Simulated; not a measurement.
# Band structure of YAlSi, by element

YAlSi in the orthorhombic space group Cmcm, with a = 3.995 Å, b = 10.298 Å and c = 5.708 Å. Calculated with the r²SCAN functional (a plane-wave cutoff of 500 eV and 10 × 10 × 8 k-points). The size of the dots shows how much of each state lies on each element, as shares of the weight projected on atoms.

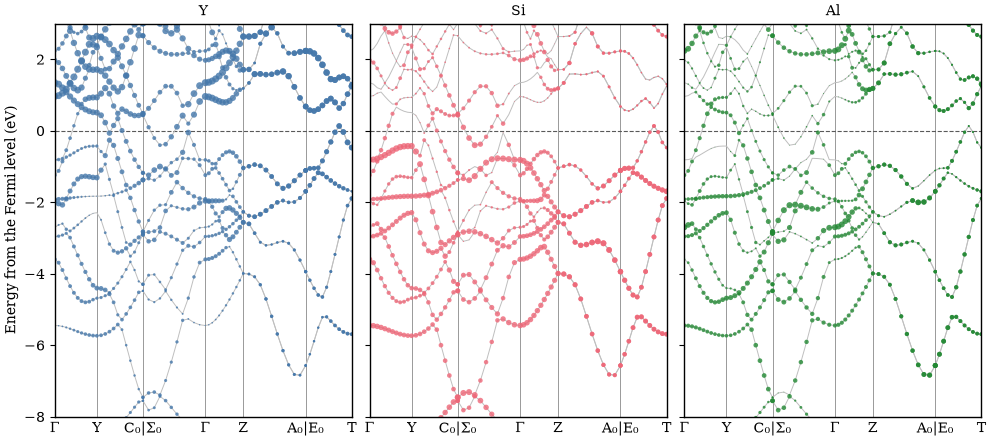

Within 0.3 eV of the Fermi level the states on these lines have 52 % of their weight on Y, 31 % on Si and 18 % on Al.

Run time: 21 s on 4 threads of Intel Xeon Platinum 8488C (Sapphire Rapids), shared host (SCF, bands and DOS, r2SCAN, YAlSi, 6 atoms, k-mesh 10×10×8, cutoff 500 eV, dense mesh 16×16×10).
